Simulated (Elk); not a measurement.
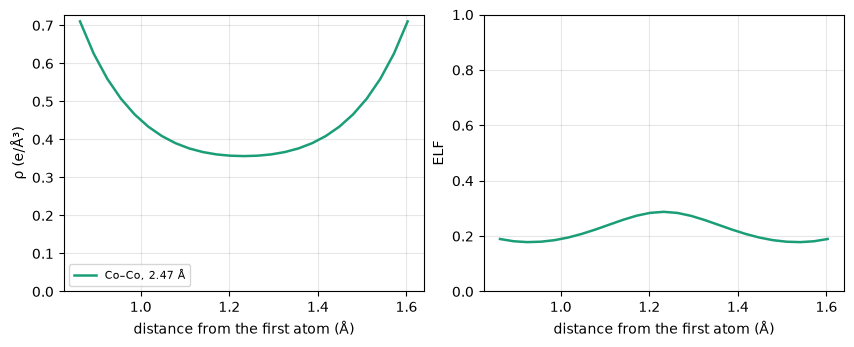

Figure 1: Co. Total electron density and electron localisation function along straight lines between neighbouring atoms. The curves leave out the atomic cores.

Space group P6₃/mmc; a structure from a database of computed crystals, not necessarily the ambient phase; the SCF solution may not be the lowest one; spin-polarised.

Computed with Elk 11.2.3 (patched build), Kohn-Sham DFT of a periodic cell, PBE, APW+lo.

```cif
data_structure
_symmetry_space_group_name_H-M 'P 1'
_symmetry_Int_Tables_number 1
_cell_length_a 2.4720
_cell_length_b 2.4720
_cell_length_c 4.0211
_cell_angle_alpha 90.000
_cell_angle_beta 90.000
_cell_angle_gamma 120.000
_cell_volume 21.28
loop_
_atom_site_label
_atom_site_type_symbol
_atom_site_fract_x
_atom_site_fract_y
_atom_site_fract_z
_atom_site_occupancy
Co1 Co 0.66667 0.33333 0.75000 1
Co2 Co 0.33333 0.66667 0.25000 1
```

Question: What can be read from the curves?

Answer: Co–Co (2.47 Å): ρ at the midpoint is about 0.36 e/Å³; the ELF is about 0.30 at the midpoint (no localised pair shows between them).

Timing: the PBE band structure behind this (2 atoms in its input) took 1.9 min of wall time on 4 threads of Arm Neoverse V2. The command was `OMP_NUM_THREADS=4 elk`. The host was shared with other jobs.
